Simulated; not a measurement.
# Density-of-states calculation of EuGe₂Pt₂ (part 1 of 3)

- system: EuGe₂Pt₂ (disordered cell, 15 atoms in the cell)
- method: DFT PBEsol, scalar-relativistic, plane waves, PAW, spin-polarised

The structure derives from a Materials Project entry. It belongs to a series of runs on one base structure; here: the glass on a finer mesh. Figures and captions count atoms from 1; the log counts them from 0 in places.

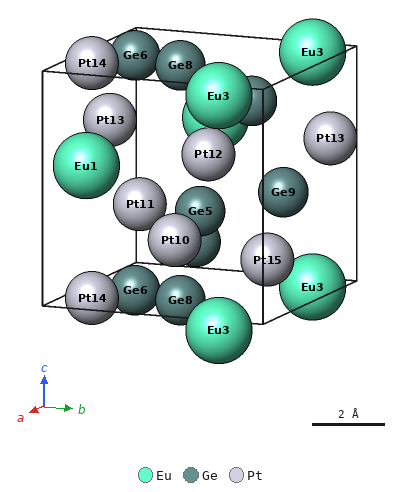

The structure (spheres-only view of the cell of the calculation, seen slightly off an axis; atoms are numbered from 1 in the order of the input). An atom can appear more than once, as a periodic image.

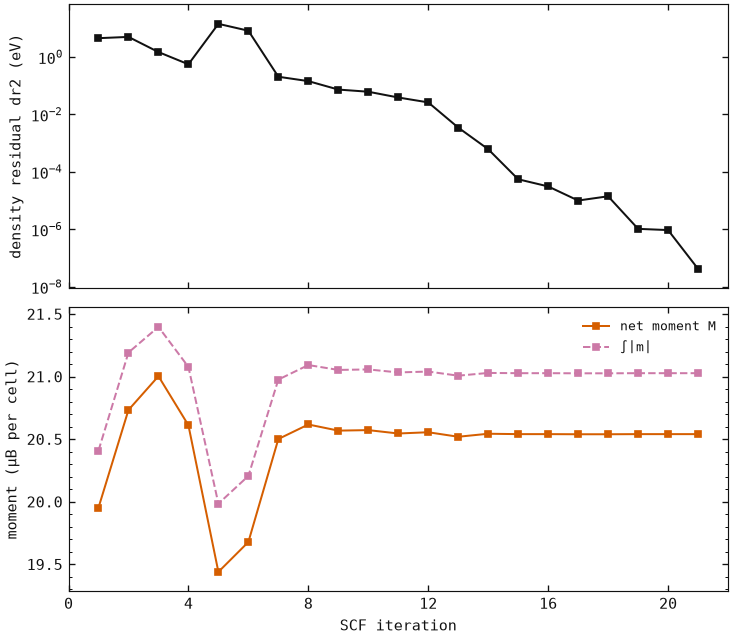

Convergence of the self-consistent field: density residual dr2 and magnetic moment against the SCF iteration. The residual comes down, with one marked jump up, by a factor of about 25, at step 5. The net moment goes from 20.0 to 20.5 μB per cell.

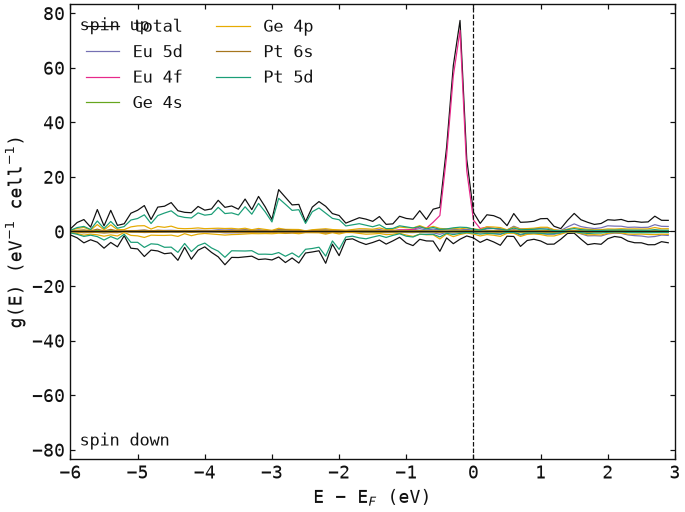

Density of states (projected on Löwdin-orthogonalised atomic shells), with energies from the Fermi level. There are states at the Fermi level: a metal at this level of theory.

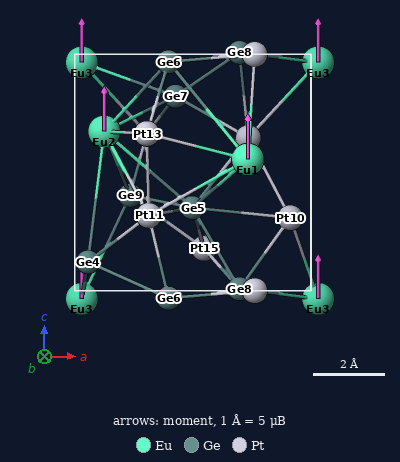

Magnetic moments of the sites as pink arrows (ball-and-stick view of the cell of the calculation, along the b axis; atoms are numbered from 1 in the order of the input); small moments hardly show. The run is collinear, so the axis drawn is arbitrary. Site moments: Eu1 (6.71 μB); Eu2 (6.64 μB); Eu3 (6.55 μB). They are counted near the atoms and needn't add up to the moment of the cell.

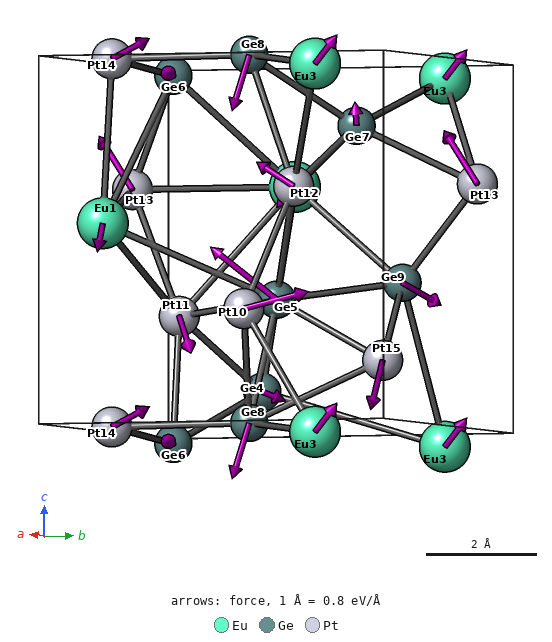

Forces on the atoms as pink arrows (ball-and-stick view of the cell of the calculation, seen at an oblique angle; atoms are numbered from 1 in the order of the input). The largest act on Ge5 (1.25 eV/Å); Pt13 (1.16 eV/Å); Pt10 (1.02 eV/Å); Ge8 (0.88 eV/Å), among others. The geometry is not a stationary point of this energy.

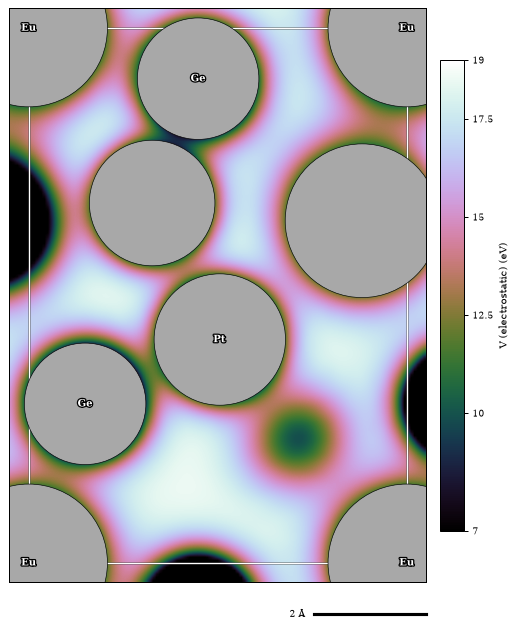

Electrostatic potential (local pseudopotential plus Hartree) felt by an electron on the (11̄0) plane of the calculation cell. Grey discs, where drawn, cover atomic cores. Outside the cores the potential energy rises away from the atoms and is highest about 2.3 Å from the nearest atoms; outside the discs it spans about 11 eV, and its zero is arbitrary. The fields are those of the smooth PAW valence density.

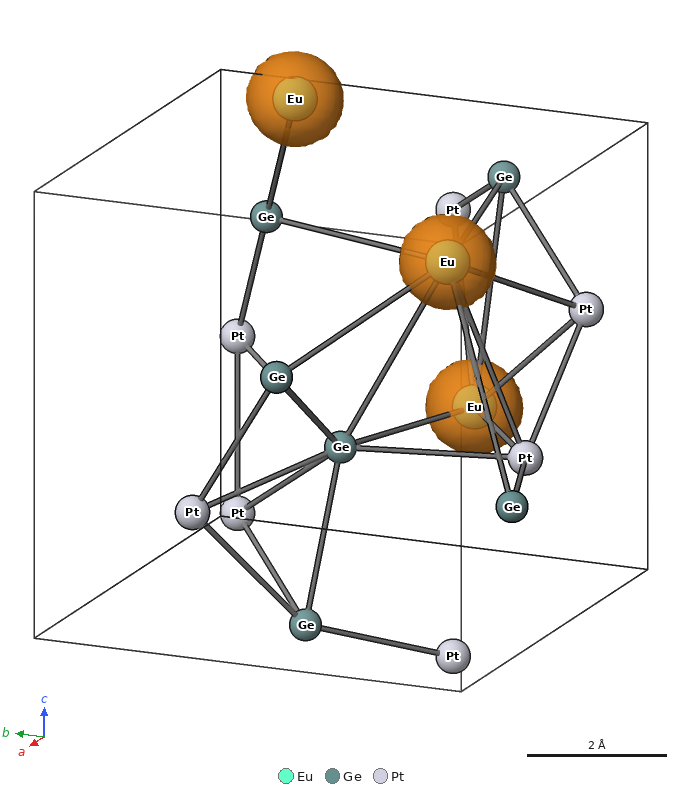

Isosurface of the spin density at +1 e/Å³ (orange), seen at an oblique angle. Sticks mark near contacts. The outline is the calculation cell. The cell of the calculation (15 atoms) carries 20.5 μB net.

These pictures come from the run below.

Input:
```yaml
crystal:
  lattice:
    - [6.7227500164, 0.0, 0.0]
    - [0.0, 6.7227500164, 0.0]
    - [0.0, 0.0, 6.7227500164]
  atoms:
    - { symbol: Eu, position: [0.7330486671, 1.0855413189, 0.5547720682], spin: 7.42 }
    - { symbol: Eu, position: [0.1253222684, 0.4137998599, 0.6730275984], spin: 7.34 }
    - { symbol: Eu, position: [0.0303860305, 0.8129416271, 0.9650494331], spin: 7.24 }
    - { symbol: Ge, position: [0.0565598365, 0.2933551045, 0.1211991055] }
    - { symbol: Ge, position: [0.4987277142, 0.5017133975, 0.3503909352] }
    - { symbol: Ge, position: [0.3971561619, 0.1636260323, 0.9679415664] }
    - { symbol: Ge, position: [0.4273440091, 0.7063486021, 0.8223047843] }
    - { symbol: Ge, position: [0.6974456315, 0.4968157666, 0.007450592] }
    - { symbol: Ge, position: [0.2345356467, 0.7669316154, 0.4027140971] }
    - { symbol: Pt, position: [0.9122089767, 0.56203966, 0.3081902903] }
    - { symbol: Pt, position: [0.3138605553, 0.1494811125, 0.3178704208] }
    - { symbol: Pt, position: [0.7347854821, 0.639710401, 0.6465857204] }
    - { symbol: Pt, position: [0.3055283019, 0.0107192155, 0.6644316642] }
    - { symbol: Pt, position: [0.7619454506, 0.1229016631, 0.9995495082] }
    - { symbol: Pt, position: [0.5471928671, 0.8270882295, 0.1785431152] }
basis:
  ecutwfc: 420
kpoints:
  mp_grid: { grid: [2, 2, 2] }
hamiltonian:
  xc: pbesol
scf:
  occupations: { method: gaussian, width: 0.05 }
  lower_state_search: "off"
  n_extra_bands: 105
output:
  forces: true
  stress: true
  eigenvalues: true
  populations: true
  hubbard: { sites: [{ species: Eu, l: f }] }
  dos: { projected: true, de: 0.05 }
  bader: true
  write_density: true
  write_potential: true
  elf: true
  volumetric_format: npy
magnetization:
  spin_polarized: true
checkpoint:
  read: start.run
  write: ck
  compress: false
  write_wavefunctions: false
  write_every: 100000
```

Launched with:
```bash
dft run input.yaml --threads 8 --pin off --max-ram 14336MiB --backend cpu --events-out ev --progress --plain --runs-dir out
```

Output:
```
Warning: checkpoint.read: spin seed differs: saved 24887929857f…, current aed2ea2ae010…; the loaded state replaces the seed-built initial guess (but the starting_ns of a DFT+U solve that opens without the state's occupation matrices), so the run may converge into the producing seed's basin, or, where the symmetry group that follows from this deck's starting moments and starting_ns does not hold the saved magnetisation, lose that magnetisation at its first build. Where atoms have moved since the state was saved, this difference can also decide whether moments are moved with them. A self-consistent run of this deck without the state starts from its starting moments and, under a DFT+U term, its starting_ns
Eu: projections on atomic orbitals take those of the free atom [Kr 4d10] 4f7 5s2 5p6 5d0 6s2, of charge +0.00 (hamiltonian.pseudopotentials.projection_atoms); the dataset's partial waves leave at most 1.0e-3 of an orbital's norm unspanned inside its sphere
scf.n_extra_bands = 105 over 122 filled bands (N_el = 243.0): the run solves 227 bands
Engine: dft, aarch64-unknown-linux-gnu
Pseudopotentials: kind: paw
Pseudopotential: Eu, paw, valence charge 17, recommended cutoff 420 eV (normal), Eu.paw
Pseudopotential: Ge, paw, valence charge 14, recommended cutoff 420 eV (normal), Ge.paw
Pseudopotential: Pt, paw, valence charge 18, recommended cutoff 420 eV (normal), Pt.paw
Functional definition: PBEsol
  exchange = pbesol_x
  correlation = pbesol_c
Crystal: 15 atoms, lattice volume = 303.837 Å³
Basis set: ecut = 420 eV, 6031 PW (Γ), exchange–correlation on 90×90×90 points (8 copies of the dense FFT grid, shifted against one another)
Bands: 227, of which v1, the nominal top of the filled ones, is band 122 counted from 1 (121 counted from 0)
Symmetry: 1 space group operations
Space group: P1 (ITA 1), of the structure as read, at distance tolerance 6.7e-5 Å
Magnetic group: BNS 1.1 (UNI 1), of the structure as read, at distance tolerance 6.7e-5 Å
k-points: 8
Non-local potential: Eu, projectors of the file, l = 0: 3, l = 1: 2, l = 2: 2, l = 3: 3
Non-local potential: Ge, projectors of the file, l = 0: 2, l = 1: 2, l = 2: 3, l = 3: 1
Non-local potential: Pt, projectors of the file, l = 0: 3, l = 1: 2, l = 2: 2, l = 3: 1
PAW form: soft (Blöchl's): semilocal exchange-correlation on the pseudo side does not see the compensation charge
PAW frozen core: Eu, regenerated for the run's functional, and the local potential with it (the file was generated under x = pbe(κ = 0.804, μ = 0.2195149727645171), c = pbe(β = 0.06672455060314922))
PAW frozen core: Ge, regenerated for the run's functional, and the local potential with it (the file was generated under x = pbe(κ = 0.804, μ = 0.2195149727645171), c = pbe(β = 0.06672455060314922))
PAW frozen core: Pt, regenerated for the run's functional, and the local potential with it (the file was generated under x = pbe(κ = 0.804, μ = 0.2195149727645171), c = pbe(β = 0.06672455060314922))
PAW one-centre angular grid: Eu, 590 points (default); XC on 64 Gauss nodes
PAW one-centre angular grid: Ge, 590 points (default); XC on 64 Gauss nodes
PAW one-centre angular grid: Pt, 590 points (default); XC on 64 Gauss nodes
Initial density: read from a saved state, or passed on in memory by an earlier SCF of this step, an earlier step, the calling program or the single point that the run made first
Stability of the state it starts from, as read at its close in the collinear treatment: not read negative (Ritz values of 1 − χ₀K, real part plus size of imaginary part, from 1.1 to 1.1, by its mixing steps under no symmetry); its run was given moments
Starting moments: Σ|m| = 22 μB on 3 of 15 sites; this step starts from the density that it was given
Initial wavefunctions: pseudopotential atomic-orbital guess
Functional: x = pbesol(κ = 0.804, μ = 0.12345679012345678), c = pbesol(β = 0.046)
iter 1 solved again at ethr=1.80e-3 eV; its pass at ethr=3.10e-3 eV (dr2=4.38e0 eV) is discarded
```

Time and hardware: the PBEsol single point behind this (15 atoms in its input) took 40 s of wall time on 8 threads of Arm Neoverse V2, with a peak memory of 2.5 GiB. The host was shared, and the program was a development build.
